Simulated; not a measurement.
# One crystal, many levels of theory: CaSnO3 (Megawite), part 2 of 2

What gap does each level of theory give for CaSnO3 (Megawite), and in what time?

Density functionals, hybrids and G0W0, plane waves, PAW. Known limits of the many-body steps: finite bands, screening cutoff and k mesh; no spin-orbit coupling in G0W0.

So far. Step 5 (PBE0 on the 4×2×4 mesh): Over mesh and listed points the gap is 4.891 eV, from k = (0.500, 0.000, 0.500) to k = Γ. The least direct gap found is 4.976 eV, at k = Γ. PBE0 against HSE06: 4.891 − 4.162 = +0.729 eV, with the same mesh, files and cutoff, and both edges at the same k points. Step 6 (G0W0@LDA, 2×2×2 mesh, 934 empty bands, screening to 140 …): Over all 8 irreducible mesh points the G0W0 gap is 4.135 eV, from k = (-0.500, 0.000, -0.500) to k = Γ.

In doubt: masses and optical values from hybrid runs of this build are listed as unsure (steps 7, 8), which bears on the screening that GW takes from such a start.

**7. G0W0@HSE06, 2×2×2 mesh, 434 empty bands, screening to 84 eV**

This step: G0W0 on HSE06, plane waves, PAW.

The input, input.yaml:

```yaml
crystal:
  lattice:
    - [5.681, 0.0, 0.0]
    - [0.0, 7.906, 0.0]
    - [0.0, 0.0, 5.532]
  atoms:
    - { symbol: Ca, position: [0.0509, 0.25, 0.9869] }
    - { symbol: Ca, position: [0.9491, 0.75, 0.0131] }
    - { symbol: Ca, position: [0.4491, 0.75, 0.4869] }
    - { symbol: Ca, position: [0.5509, 0.25, 0.5131] }
    - { symbol: Sn, position: [0.5, 0.0, 0.0] }
    - { symbol: Sn, position: [0.5, 0.5, 0.0] }
    - { symbol: Sn, position: [0.0, 0.0, 0.5] }
    - { symbol: Sn, position: [0.0, 0.5, 0.5] }
    - { symbol: O, position: [0.4615, 0.25, 0.0994] }
    - { symbol: O, position: [0.5385, 0.75, 0.9006] }
    - { symbol: O, position: [0.0385, 0.75, 0.5994] }
    - { symbol: O, position: [0.9615, 0.25, 0.4006] }
    - { symbol: O, position: [0.2981, 0.0514, 0.6992] }
    - { symbol: O, position: [0.7019, 0.5514, 0.3008] }
    - { symbol: O, position: [0.2019, 0.9486, 0.1992] }
    - { symbol: O, position: [0.7981, 0.4486, 0.8008] }
    - { symbol: O, position: [0.7019, 0.9486, 0.3008] }
    - { symbol: O, position: [0.2981, 0.4486, 0.6992] }
    - { symbol: O, position: [0.7981, 0.0514, 0.8008] }
    - { symbol: O, position: [0.2019, 0.5514, 0.1992] }
kpoints:
  mp_grid: { grid: [2, 2, 2] }
hamiltonian:
  xc: hse06
scf:
  occupations: { method: fixed }
gw:
  n_empty_bands: 434
  ecut_chi: 84
  qp_bands: [v4, c4]
  qp_kpoints: band_edges
  screening: { model: contour_deformation }
```

Launch:

```console
$ dft run input.yaml --threads 24 --pin off --max-ram 82944MiB --backend cuda --events-out ev --progress --plain --runs-dir out --devices 1 --max-vram 78GiB
```

Numbers of over 12 decimals in the logs are rounded to 6 here.

The log of the run:

```text
exact exchange: scf.exx.singularity resolves to wigner_seitz, which cuts the screened interaction at the faces of the exchange supercell's Wigner-Seitz cell, so that each pair interacts once, at the shortest of its separations (the periodic images that this leaves out come, for a point-like exchange hole, to about 0.001 eV on a filled level). The cut falls within the interaction's reach, and what an exchange supercel [...]
GPUs: using 1 of 1 available (devices: 1).
[...]
Crystal: 20 atoms, lattice volume = 248.464 Å³
[...]
1    85     13.8364   -13.7657    -3.5480   -18.3812  0.8402    14.9114    14.9039  root
     1    86     13.8364   -13.7657    -3.5480   -18.3812  0.8402    14.9114    14.9039  root
     1    87     15.7138   -13.0696    -3.9805   -18.1791  0.8319    16.8533    16.8427  root
[...]
7    85     15.4043   -13.8658    -3.8309   -18.8806  0.8307    16.5987    16.5883  root
     7    86     15.4043   -13.8658    -3.8309   -18.8806  0.8307    16.5987    16.5883  root
     7    87     15.4043   -13.8658    -3.8309   -18.8806  0.8307    16.5987    16.5883  root
     7    88     15.4043   -13.8658    -3.8309   -18.8806  0.8307    16.5987    16.5883  root
```

Wall time 25 s (1 × NVIDIA GB200 (shared by 2 runs) with 24 threads of Arm Neoverse V2, shared host); peak memory 2.6 GiB; 83 s of CPU time.

This step gave:

- bands summed: 518
- RPA ε∞ on this mesh (eigenvalues): 3.343, 3.375, 3.450
- plane waves in the screening matrix: 427
- G0W0 gap over the corrected points: 4.958 eV
- k of the valence top: -0.5, 0, -0.5
- k of the conduction bottom: 0, 0, 0
- starting gap on the mesh: 4.167 eV
- Z at the valence top: 0.7947
- Z at the conduction bottom: 0.8451
- least direct G0W0 gap over the corrected points: 5.035 eV

Over all 8 irreducible mesh points the G0W0 gap is 4.958 eV, from k = (-0.500, 0.000, -0.500) to k = Γ. The HSE06 gap of this run on the mesh is 4.167 eV. The two states that bound the G0W0 gap lie that far apart at the start, so the correction of the gap is 4.958 − 4.167 = +0.791 eV. G0W0@HSE06 against G0W0@LDA with 518 bands (a further run, in the table below): 4.958 − 4.112 = +0.846 eV, with the same mesh, files and cutoffs, and both edges at the same k points.

**8. G0W0@PBE0, 2×2×2 mesh, 434 empty bands, screening to 84 eV**

This step: G0W0 on PBE0, plane waves, PAW.

input.yaml: that of step 7 with these lines changed.

```diff
@@ -29,3 +29,3 @@
 hamiltonian:
-  xc: hse06
+  xc: pbe0
 scf:
```

The log of the run:

```text
GPUs: using 1 of 1 available (devices: 1).
[...]
Crystal: 20 atoms, lattice volume = 248.464 Å³
Basis set: ecut = 420 eV, 4871 PW (Γ)
Bands: 104, of which v1, the nominal top of the filled ones, is band 84 counted from 1 (83 counted from 0)
Symmetry: 8 space group operations
[...]
k-points: 8
[...]
1    85     14.2008   -13.7428    -3.4579   -18.0002  0.8492    15.0037    15.0003  root
     1    86     14.2008   -13.7428    -3.4579   -18.0002  0.8492    15.0037    15.0003  root
     1    87     16.0907   -13.0483    -3.8640   -17.7808  0.8420    16.9644    16.9592  root
[...]
7    85     15.7805   -13.8403    -3.7208   -18.4816  0.8410    16.7067    16.7010  root
     7    86     15.7805   -13.8403    -3.7208   -18.4816  0.8410    16.7067    16.7010  root
     7    87     15.7805   -13.8403    -3.7208   -18.4816  0.8410    16.7067    16.7010  root
     7    88     15.7805   -13.8403    -3.7208   -18.4816  0.8410    16.7067    16.7010  root
```

The job ended after 25 s (1 × NVIDIA GB200 (shared by 2 runs) with 24 threads; peak memory 2.5 GiB).

This step gave:

```yaml
bands_summed: 518
rpa_eps_infinity_on_this_mesh_eigenvalues: 3.180, 3.208, 3.270
plane_waves_in_the_screening_matrix: 427
g0w0_gap_over_the_corrected_points: 5.168 eV
k_of_the_valence_top: -0.5, 0, -0.5
k_of_the_conduction_bottom: 0, 0, 0
starting_gap_on_the_mesh: 4.905 eV
z_at_the_valence_top: 0.8058
z_at_the_conduction_bottom: 0.8540
least_direct_g0w0_gap_over_the_corrected_points: 5.241 eV
```

Over all 8 irreducible mesh points the G0W0 gap is 5.168 eV, from k = (-0.500, 0.000, -0.500) to k = Γ. The PBE0 gap of this run on the mesh is 4.905 eV. The two states that bound the G0W0 gap lie that far apart at the start, so the correction of the gap is 5.168 − 4.905 = +0.263 eV. G0W0@PBE0 against G0W0@HSE06 with 518 bands: 5.168 − 4.958 = +0.210 eV, with the same mesh, files and cutoffs, and both edges at the same k points. The program's warnings for this run: coarse exchange mesh.

**9. Gap and time by level**

Each gap is the least one over the points named; times are wall times on shared hosts, not benchmarks. A G0W0 time includes the run's own self-consistent start. Runs with listed points see these and the mesh alone, so an edge that moves elsewhere is missed. Rows marked * are further runs, not shown as steps, whose inputs differ from the G0W0 step on the same start in the columns given; solver thresholds can differ too. Symmetry makes (0.500, 0.000, 0.500) and (-0.500, 0.000, -0.500) one point.

```
     level   mesh       files, cutoff  bands summed, screening                         points  gap (eV)              valence top  conduction bottom  least direct gap (eV)   time
       LDA  4×4×4  soft_2 PAW, 420 eV                        -                  mesh and path     2.525    (0.500, 0.000, 0.500)                  Γ                  2.637  3.2 s
   LDA+SOC  4×4×4  soft_2 PAW, 420 eV                        -         mesh and listed points     2.529    (0.500, 0.000, 0.500)                  Γ                  2.640  3.5 s
     HSE06  4×2×4  soft_2 PAW, 420 eV                        -         mesh and listed points     4.162    (0.500, 0.000, 0.500)                  Γ                  4.250   17 s
      PBE0  4×2×4  soft_2 PAW, 420 eV                        -         mesh and listed points     4.891    (0.500, 0.000, 0.500)                  Γ                  4.976   17 s
 G0W0@LDA*  2×2×2  soft_2 PAW, 420 eV               237, 42 eV  all 8 irreducible mesh points     4.253  (-0.500, 0.000, -0.500)                  Γ                  4.330  3.3 s
 G0W0@LDA*  2×2×2  soft_2 PAW, 420 eV               518, 84 eV  all 8 irreducible mesh points     4.112  (-0.500, 0.000, -0.500)                  Γ                  4.205  4.8 s
  G0W0@LDA  2×2×2  soft_2 PAW, 420 eV             1018, 140 eV  all 8 irreducible mesh points     4.135  (-0.500, 0.000, -0.500)                  Γ                  4.228   11 s
G0W0@HSE06  2×2×2  soft_2 PAW, 420 eV               518, 84 eV  all 8 irreducible mesh points     4.958  (-0.500, 0.000, -0.500)                  Γ                  5.035   25 s
 G0W0@PBE0  2×2×2  soft_2 PAW, 420 eV               518, 84 eV  all 8 irreducible mesh points     5.168  (-0.500, 0.000, -0.500)                  Γ                  5.241   25 s
```

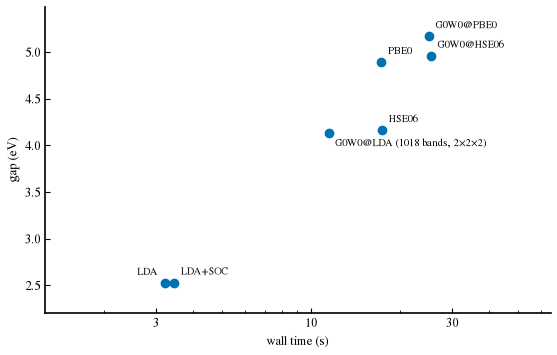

Gap against wall time for the runs shown as steps.

**10. Summary of results**

| Quantity | Value |
| --- | --- |
| LDA, over mesh and path | 2.525 eV |
| LDA+SOC, over mesh and listed points | 2.529 eV |
| HSE06, over mesh and listed points | 4.162 eV |
| PBE0, over mesh and listed points | 4.891 eV |
| G0W0@LDA (1018 bands, 2×2×2), over all 8 irreducible mesh points | 4.135 eV |
| G0W0@HSE06, over all 8 irreducible mesh points | 4.958 eV |
| G0W0@PBE0, over all 8 irreducible mesh points | 5.168 eV |
| known limits | finite bands, screening cutoff and k mesh; no spin-orbit coupling in G0W0 |

In words: The rows run from 2.525 eV (LDA) to 5.168 eV (G0W0@PBE0). They differ in mesh, bands and screening cutoff of G0W0 and the points over which the gap was sought as well as in level, so only pairs that share these are like for like. LDA+SOC against LDA: 2.529 − 2.525 = +0.004 eV, with the same mesh, set of files (read in its fully relativistic form for the spin-orbit run) and cutoff, and both edges at the same k points. The spin-orbit run sees mesh and listed points alone, so its gap is an upper bound: the coupling can move an edge off these points, and the change over the zone, its sign included where it is small, is not known. PBE0 against HSE06: 4.891 − 4.162 = +0.729 eV, with the same mesh, files and cutoff, and both edges at the same k points. G0W0@HSE06 against G0W0@LDA with 518 bands: 4.958 − 4.112 = +0.846 eV, with the same mesh, files and cutoffs, and both edges at the same k points. G0W0@PBE0 against G0W0@HSE06 with 518 bands: 5.168 − 4.958 = +0.210 eV, with the same mesh, files and cutoffs, and both edges at the same k points. G0W0@LDA (1018 bands, 2×2×2) moves the gap of its own start on the mesh by 4.135 − 2.523 = +1.612 eV, between the same two levels. Both edges that LDA shows over mesh and path lie at k points where levels were corrected. Levels at other points were not corrected, so a lower G0W0 gap elsewhere in the zone is not ruled out. G0W0@HSE06 moves the gap of its own start on the mesh by 4.958 − 4.167 = +0.791 eV, between the same two levels. Both edges that HSE06 shows over mesh and listed points lie at k points where levels were corrected. Levels at other points were not corrected, so a lower G0W0 gap elsewhere in the zone is not ruled out. G0W0@PBE0 moves the gap of its own start on the mesh by 5.168 − 4.905 = +0.263 eV, between the same two levels. Both edges that PBE0 shows over mesh and listed points lie at k points where levels were corrected. Levels at other points were not corrected, so a lower G0W0 gap elsewhere in the zone is not ruled out. What spin-orbit coupling does to the G0W0 levels was not computed, so no sum with the G0W0 gap is formed. For G0W0@LDA: from 237 bands and 42 eV to 1018 bands and 140 eV the gap moves by 4.135 − 4.253 = −0.118 eV (rung by rung 4.253, 4.112, 4.135 eV); bands and screening cutoff rise together, so their parts are not told apart. The gap turns back along the series (4.253, 4.112, 4.135 eV), so no line is drawn and the limit is not known. The other G0W0 rows are shown at one basis each (518 bands), so their distance from the limit is not known here. For G0W0@PBE0: the program's warnings for this run: coarse exchange mesh. The G0W0 runs are scalar-relativistic. No pair of G0W0 runs that differ in the mesh alone is shown (2×2×2 is a supercell whose nearest images lie 11 Å apart), so the error from the mesh is not known here. G0W0@LDA runs of this series with other atomic data on the same mesh, not shown as steps, give 4.120 eV (hard PAW, 930 eV, 534 bands, screening to 84 eV; the table's row with the same empty bands and screening cutoff has 4.112 eV); where bands and cutoffs differ too, the part of the files is not isolated.

[Paths, hosts, dates, memory and timing lines, banners, echoed tables and standing remarks are left out of the program output.]

[Logs are printed without paths, hosts, clocks, repeated set-up lines and the standing remarks that a program may print on its own settings, such as how far it seeks lower states.]

[Runs of the session that timed out or met a known fault of the program may be left out.]

[Cells called generated may have been cut or substituted from an entry of the Crystallography Open Database or the Materials Project.]

[Hosts, paths, dates, database ids (printed as entryN), source tags and the programs' standing remarks are cut or masked in the printed files.]

[Where an RPA ε∞ is given, it is that of the G0W0 mesh and is not shown converged in it. Names of k-points follow the symmetry that the program found, which can be lower than the space group named. Band edges on a path are those of the sampled points; other points can move an edge, and change direct to indirect where valleys lie close.]

[Hybrid gaps are those of their k-mesh and are not shown converged in it.]
